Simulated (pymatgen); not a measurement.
# Bi₂Rh in two crystal structures

Bi₂Rh is shown here in two structures: monoclinic P2₁/c with a = 6.921 Å, b = 6.795 Å, c = 6.961 Å and β = 117.7°, and triclinic P1̄ with a = 6.743 Å, b = 7.030 Å, c = 7.067 Å, α = 104.8°, β = 100.7° and γ = 105.8°. Both patterns are computed, not measured: kinematic X-ray intensities for X-rays of 0.7293 Å from 1° to 13°, with the atoms at rest and neutral spherical atoms. Lines under 2 % of the strongest are left out.

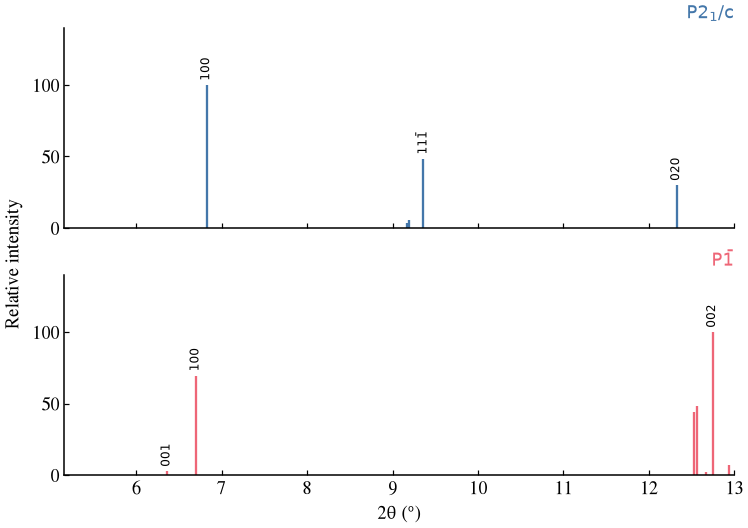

A line at 9.35° (48 %) points to P2₁/c: P1̄ has none within 0.6° of it. The P2₁/c form takes 24.1 Å³ an atom, the P1̄ form 25.0 Å³. The simulation doesn't tell which of the two is stable.

Run times and hardware (pymatgen, X-ray powder pattern, Bi2Rh): 2 runs, 1.3 s each, on 1 thread of Arm Neoverse V2, shared host.
